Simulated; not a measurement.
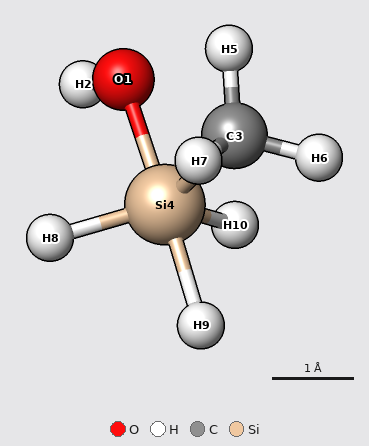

The input geometry (ball-and-stick view, seen at a tilt; atoms are numbered from 1 in the order of the input).

## CH7OSi (charge −1): geometry relaxation

The run: geometry relaxation of CH7OSi, charge −1. Method and program: RKS PBE-D4/def2-SVPD.

Figures and captions count atoms from 1; the log counts them from 0 in places.

**Input file**
```yaml
crystal:
  periodic: [false, false, false]
  atoms:
    - {symbol: O, position_ang: [-0.694400, 0.176000, -1.536700]}
    - {symbol: H, position_ang: [-0.860700, 0.888000, -2.150600]}
    - {symbol: C, position_ang: [0.089700, -1.117800, 0.605800]}
    - {symbol: Si, position_ang: [0.100400, 0.673100, -0.042700]}
    - {symbol: H, position_ang: [-0.402100, -1.794200, -0.085500]}
    - {symbol: H, position_ang: [-0.424400, -1.174100, 1.561300]}
    - {symbol: H, position_ang: [1.104300, -1.472200, 0.764100]}
    - {symbol: H, position_ang: [1.330800, 1.090700, -0.799600]}
    - {symbol: H, position_ang: [0.845200, 1.225200, 1.332200]}
    - {symbol: H, position_ang: [-1.088700, 1.505300, 0.351700]}
basis:
  gaussian: {orbitals: def2-SVPD}
total_charge: -1
hamiltonian: {xc: pbe, dispersion: d4}
relax: {f_tol: 0.03, max_steps: 250}
```

Run as:
```bash
dft run in.yaml --threads 4 --pin off --events-out ev --progress --plain --max-ram 9574MiB
```

**Output**
```
Functional definition: PBE
  name "PBE"
  cite "Perdew, Burke & Ernzerhof, Phys. Rev. Lett. 77, 3865 (1996) doi:10.1103/PhysRevLett.77.3865"
  parent pbe
  parameter kappa = 0.804
  parameter beta = 0.06672455060314922
  exchange = pbe_x(kappa = kappa, mu = beta*pi^2/3)
  correlation = pbe_c(beta = beta)
1030 factors; their error is unknown
mean field evaluation 1: about -11059.0805 eV, gradient 4.4e1 eV
mean field evaluation 2: about -11049.8114 eV, gradient 7.7e1 eV
mean field evaluation 4: about -11063.6312 eV, gradient 5.4e0 eV
mean field evaluation 8: about -11063.6962 eV, gradient 4.8e-2 eV
mean field evaluation 16: about -11063.6641 eV, gradient 4.2e-5 eV
mean field -11063.66406106 eV, -406.5821550233 hartree, gradient 4.2e-5 eV, S^2 0.000000; 0 other end points of the search recorded, 0 dependent functions left out
the calculation of the forces begins
reference -11063.66410712 eV, -406.5821567160 hartree; 18, 18 occupied and 105, 105 virtual orbitals, 1030 factors
relax step   1: F+E_penalty+E_count = -11063.86168690 eV  Δ(F+E_penalty+E_count) = +0.000e0 eV  max|allowed force component| = 1.474e0 eV/Å  Δτ_max = 0.0000 Å  (27 SCF iters, accepted)
these checks for a lower state are left out or cut short: starts, cluster_reference, orbital_swaps, neighbouring_geometries, increment
1030 factors; their error is unknown
mean field -11063.79821529 eV, -406.5870851003 hartree, gradient 1.1e-5 eV, S^2 0.000000; 0 other end points of the search recorded, 0 dependent functions left out
the calculation of the forces begins
reference -11063.79826202 eV, -406.5870868176 hartree; 18, 18 occupied and 105, 105 virtual orbitals, 1030 factors
relax step   2: F+E_penalty+E_count = -11063.99398432 eV  Δ(F+E_penalty+E_count) = -1.323e-1 eV  max|allowed force component| = 9.898e-1 eV/Å  Δτ_max = 0.0686 Å  (29 SCF iters, accepted)
these checks for a lower state are left out or cut short: starts, cluster_reference, orbital_swaps, neighbouring_geometries, increment
1030 factors; their error is unknown
mean field -11063.85136453 eV, -406.5890382986 hartree, gradient 8.9e-6 eV, S^2 0.000000; 0 other end points of the search recorded, 0 dependent functions left out
the calculation of the forces begins
reference -11063.85141179 eV, -406.5890400355 hartree; 18, 18 occupied and 105, 105 virtual orbitals, 1030 factors
relax step   3: F+E_penalty+E_count = -11064.04613433 eV  Δ(F+E_penalty+E_count) = -5.215e-2 eV  max|allowed force component| = 3.877e-1 eV/Å  Δτ_max = 0.0999 Å  (29 SCF iters, accepted)
these checks for a lower state are left out or cut short: starts, cluster_reference, orbital_swaps, neighbouring_geometries, increment
1030 factors; their error is unknown
mean field evaluation 32: about -11063.7820 eV, gradient 5.6e0 eV
mean field -11063.82748118 eV, -406.5881606018 hartree, gradient 2.3e-5 eV, S^2 0.000000; 0 other end points of the search recorded, 0 dependent functions left out
the calculation of the forces begins
reference -11063.82752789 eV, -406.5881623184 hartree; 18, 18 occupied and 105, 105 virtual orbitals, 1030 factors
relax step   4: F+E_penalty+E_count = -11064.02227851 eV  Δ(F+E_penalty+E_count) = +2.386e-2 eV  max|allowed force component| = 4.465e-1 eV/Å  Δτ_max = 0.1343 Å  (29 SCF iters, rejected (line search))
these checks for a lower state are left out or cut short: starts, cluster_reference, orbital_swaps, neighbouring_geometries, increment
1030 factors; their error is unknown
mean field -11063.86808029 eV, -406.5896525915 hartree, gradient 1.1e-5 eV, S^2 0.000000; 0 other end points of the search recorded, 0 dependent functions left out
the calculation of the forces begins
reference -11063.86812728 eV, -406.5896543185 hartree; 18, 18 occupied and 105, 105 virtual orbitals, 1030 factors
relax step   5: F+E_penalty+E_count = -11064.06252006 eV  Δ(F+E_penalty+E_count) = -1.639e-2 eV  max|allowed force component| = 5.994e-2 eV/Å  Δτ_max = 0.0382 Å  (31 SCF iters, accepted)
these checks for a lower state are left out or cut short: starts, cluster_reference, orbital_swaps, neighbouring_geometries, increment
1030 factors; their error is unknown
mean field -11063.86898327 eV, -406.5896857753 hartree, gradient 1.0e-5 eV, S^2 0.000000; 0 other end points of the search recorded, 0 dependent functions left out
the calculation of the forces begins
reference -11063.86903030 eV, -406.5896875036 hartree; 18, 18 occupied and 105, 105 virtual orbitals, 1030 factors
relax step   6: F+E_penalty+E_count = -11064.06311026 eV  Δ(F+E_penalty+E_count) = -5.902e-4 eV  max|allowed force component| = 4.747e-2 eV/Å  Δτ_max = 0.0109 Å  (31 SCF iters, accepted)
these checks for a lower state are left out or cut short: starts, cluster_reference, orbital_swaps, neighbouring_geometries, increment
1030 factors; their error is unknown
mean field -11063.86900631 eV, -406.5896866223 hartree, gradient 1.0e-5 eV, S^2 0.000000; 0 other end points of the search recorded, 0 dependent functions left out
the calculation of the forces begins
reference -11063.86905335 eV, -406.5896883507 hartree; 18, 18 occupied and 105, 105 virtual orbitals, 1030 factors
relax step   7: F+E_penalty+E_count = -11064.06319822 eV  Δ(F+E_penalty+E_count) = -8.796e-5 eV  max|allowed force component| = 8.520e-3 eV/Å  Δτ_max = 0.0087 Å  (31 SCF iters, accepted)
1030 factors; their error is unknown
mean field evaluation 64: about -11063.2122 eV, gradient 1.8e1 eV
```

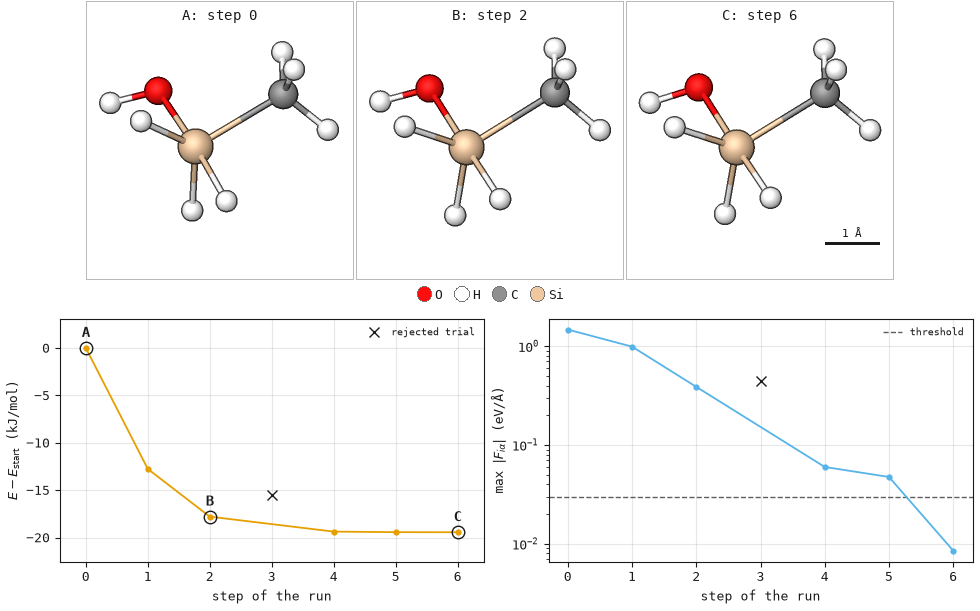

Frames of the relaxation (ball-and-stick view, seen at a tilt) above the curves, on which the letters mark them (the first geometry is step 0 here and step 1 in the log).

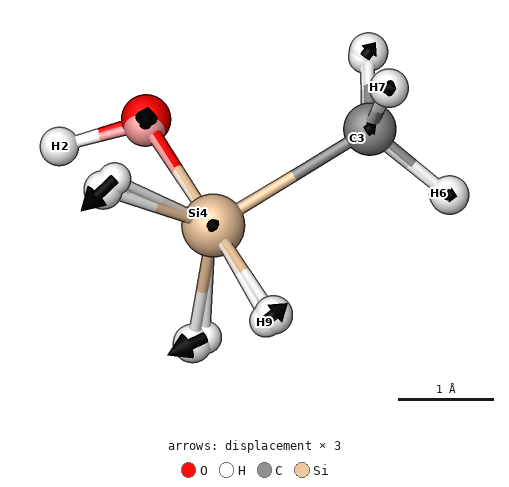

Start (faint) and end (solid) with the displacements as black arrows, magnified 3 times (ball-and-stick view, seen at a tilt). The two geometries are laid on each other by the best rigid fit. The atom that moves furthest after the best rigid fit is H8 (0.17 Å). Largest moves by element: H 0.17 Å, O 0.09 Å, C 0.04 Å, Si 0.04 Å. Among the contacts that change: O1–Si4 1.764 → 1.879 Å, Si4–H9 1.658 → 1.619 Å, Si4–H10 1.504 → 1.542 Å, C3–Si4 1.905 → 1.937 Å. Among the angles that change: H8–Si4–H10 128.7° → 116.3°, H2–O1–Si4 114.4° → 107.8°, C3–Si4–H8 115.9° → 122.4°. The energy falls by 19.4 kJ/mol in 6 geometry steps. The largest force component goes from 1.5 to 0.0085 eV/Å. The line search rejected the trial step at point 3 (counted from 0) and went back. (Atoms are counted from 1 in the order of the input.)

```
mean field -11063.86900631 eV, -406.5896866223 hartree, gradient 1.2e-5 eV, S^2 0.000000; 1 other end points of the search recorded, 0 dependent functions left out
the calculation of the forces begins
reference -11063.86905335 eV, -406.5896883507 hartree; 18, 18 occupied and 105, 105 virtual orbitals, 1030 factors
Total energy: -11064.06324525 eV, -406.5968247716 hartree
Atom 0 at    -0.738726     0.112095    -1.585329 Å, force     0.000507     0.000221    -0.005229 eV/Å
Atom 1 at    -0.851164     0.890314    -2.156760 Å, force     0.002547    -0.002269     0.003035 eV/Å
Atom 2 at     0.084443    -1.157963     0.616113 Å, force     0.006558    -0.005687    -0.000391 eV/Å
Atom 3 at     0.114729     0.675437    -0.009114 Å, force    -0.006312     0.001482     0.002678 eV/Å
Atom 4 at    -0.401719    -1.859421    -0.089540 Å, force     0.000965     0.002410    -0.001438 eV/Å
Atom 5 at    -0.438720    -1.195840     1.595109 Å, force    -0.000372     0.002731    -0.001078 eV/Å
Atom 6 at     1.127714    -1.489527     0.804259 Å, force     0.000972    -0.003429     0.000150 eV/Å
Atom 7 at     1.288163     1.250338    -0.831307 Å, force    -0.003783    -0.005652     0.001796 eV/Å
Atom 8 at     0.858228     1.129312     1.355607 Å, force     0.000900     0.001674    -0.001535 eV/Å
Atom 9 at    -1.042848     1.645256     0.300962 Å, force    -0.001982     0.008520     0.002012 eV/Å
Dipole moment:    -0.099311    -0.271875    -0.116372 e Å
```

**Trajectory as extended XYZ (Å, eV, eV/Å), 7 frames, from step=1 to step=7**
```
10
Properties=species:S:1:pos:R:3:forces:R:3 step=1 energy=-11063.86169
O    -0.6944    0.1760   -1.5367   -0.6482  -1.1468  -0.9467
H    -0.8607    0.8880   -2.1506   -0.0868   0.6534  -0.4371
C     0.0897   -1.1178    0.6058   -0.0400   0.2021  -0.1143
Si    0.1004    0.6731   -0.0427    0.6895   0.1533   1.4737
H    -0.4021   -1.7942   -0.0855   -0.3569  -0.4812  -0.5277
H    -0.4244   -1.1741    1.5613   -0.3348   0.0187   0.7249
H     1.1043   -1.4722    0.7641    0.7707  -0.2017   0.1550
H     1.3308    1.0907   -0.7996    0.5214   0.3783  -0.3516
H     0.8452    1.2252    1.3322   -0.0459  -0.1289  -0.0881
H    -1.0887    1.5053    0.3517   -0.4690   0.5529   0.1119
10
Properties=species:S:1:pos:R:3:forces:R:3 step=2 energy=-11063.99398
O    -0.7148    0.1754   -1.5724   -0.4430  -0.6569  -0.6717
H    -0.8674    0.9109   -2.1802    0.0371   0.2232  -0.0166
C     0.0929   -1.1384    0.6221   -0.1190  -0.0758  -0.1936
Si    0.0939    0.6632   -0.0447    0.5502   0.4052   0.9898
H    -0.3993   -1.8375   -0.0731   -0.0944  -0.1949  -0.1214
H    -0.4244   -1.1787    1.5958   -0.0825   0.0334   0.1860
H     1.1294   -1.4771    0.7915    0.2035  -0.0168   0.0408
H     1.3312    1.1535   -0.8121    0.0919   0.1429  -0.1236
H     0.8438    1.1568    1.3368   -0.0561  -0.0314  -0.0746
H    -1.0852    1.5720    0.3364   -0.0878   0.1710  -0.0152
10
Properties=species:S:1:pos:R:3:forces:R:3 step=3 energy=-11064.04613
O    -0.7273    0.1203   -1.5582   -0.1838  -0.0314  -0.3877
H    -0.8673    0.8646   -2.1710    0.0618  -0.0436   0.1541
C     0.0803   -1.1623    0.6055    0.0333  -0.1192   0.0782
Si    0.1131    0.6762   -0.0123    0.1160   0.3371   0.1846
H    -0.4064   -1.8781   -0.0976    0.1012   0.1977   0.1337
H    -0.4436   -1.1949    1.5891    0.0809  -0.0302  -0.1010
H     1.1314   -1.4873    0.7900   -0.1425   0.0132   0.0099
H     1.3187    1.2443   -0.8275   -0.1787  -0.0696   0.0993
H     0.8505    1.1532    1.3621   -0.0233  -0.1264  -0.0796
H    -1.0495    1.6638    0.3198    0.1352  -0.1277  -0.0914
10
Properties=species:S:1:pos:R:3:forces:R:3 step=4 energy=-11064.02228 accepted=F
O    -0.7415    0.0912   -1.5902    0.0289  -0.0698   0.1234
H    -0.8527    0.8834   -2.1325   -0.0840   0.1896  -0.2689
C     0.0867   -1.1463    0.6216   -0.0311  -0.0283  -0.0288
Si    0.1015    0.6775   -0.0370    0.2277  -0.2315   0.4465
H    -0.3878   -1.8296   -0.1023   -0.0430  -0.2876   0.0175
H    -0.4377   -1.1868    1.6022   -0.0780   0.0486  -0.1186
H     1.1281   -1.4673    0.8420   -0.0115   0.0123  -0.1376
H     1.2737    1.2877   -0.8367   -0.0446  -0.0234  -0.0287
H     0.8648    1.0202    1.3507   -0.0015   0.4080  -0.0095
H    -1.0350    1.6701    0.2822    0.0372  -0.0178   0.0047
10
Properties=species:S:1:pos:R:3:forces:R:3 step=5 energy=-11064.06252
O    -0.7361    0.1097   -1.5824   -0.0245   0.0040  -0.0573
H    -0.8548    0.8917   -2.1472   -0.0054  -0.0060  -0.0145
C     0.0835   -1.1583    0.6123    0.0228  -0.0209   0.0556
Si    0.1132    0.6727   -0.0124    0.0353   0.0599   0.0517
H    -0.4003   -1.8666   -0.0866   -0.0119  -0.0035  -0.0322
H    -0.4386   -1.1921    1.5919   -0.0011  -0.0037   0.0079
H     1.1277   -1.4849    0.8029    0.0080  -0.0114   0.0048
H     1.2885    1.2526   -0.8298   -0.0064  -0.0138   0.0065
H     0.8567    1.1236    1.3590   -0.0208  -0.0043  -0.0337
H    -1.0397    1.6516    0.2922    0.0038  -0.0004   0.0113
10
Properties=species:S:1:pos:R:3:forces:R:3 step=6 energy=-11064.06311
O    -0.7405    0.1117   -1.5861    0.0114  -0.0324   0.0475
H    -0.8549    0.8883   -2.1575   -0.0037   0.0420  -0.0254
C     0.0856   -1.1596    0.6157   -0.0072   0.0372  -0.0191
Si    0.1132    0.6764   -0.0084    0.0017  -0.0270   0.0001
H    -0.3997   -1.8610   -0.0905   -0.0002   0.0010  -0.0016
H    -0.4381   -1.1960    1.5940   -0.0011  -0.0089   0.0098
H     1.1296   -1.4880    0.8029    0.0056  -0.0058   0.0060
H     1.2898    1.2462   -0.8278   -0.0016   0.0001  -0.0047
H     0.8552    1.1287    1.3585   -0.0030   0.0003  -0.0055
H    -1.0400    1.6533    0.2992   -0.0019  -0.0066  -0.0072
10
Properties=species:S:1:pos:R:3:forces:R:3 step=7 energy=-11064.06320
O    -0.7387    0.1121   -1.5853    0.0005   0.0002  -0.0052
H    -0.8512    0.8903   -2.1568    0.0025  -0.0023   0.0030
C     0.0844   -1.1580    0.6161    0.0066  -0.0057  -0.0004
Si    0.1147    0.6754   -0.0091   -0.0063   0.0015   0.0027
H    -0.4017   -1.8594   -0.0895    0.0010   0.0024  -0.0014
H    -0.4387   -1.1958    1.5951   -0.0004   0.0027  -0.0011
H     1.1277   -1.4895    0.8043    0.0010  -0.0034   0.0001
H     1.2882    1.2503   -0.8313   -0.0038  -0.0057   0.0018
H     0.8582    1.1293    1.3556    0.0009   0.0017  -0.0015
H    -1.0428    1.6453    0.3010   -0.0020   0.0085   0.0020
```

**Key numbers**

- outcome: converged
- total energy: −11064.0632 eV
- mean-field energy: −11063.8691 eV
- dispersion energy: −0.1942 eV
- SCF solution under orbital rotations: stable
- largest force (length of the vector) at the end: 0.009 eV/Å
- hardware: 4 threads of Arm Neoverse V2, 23 GiB of memory available, shared host
- wall time: 7 s (CPU time 24 s)
- peak memory: 0.15 GiB
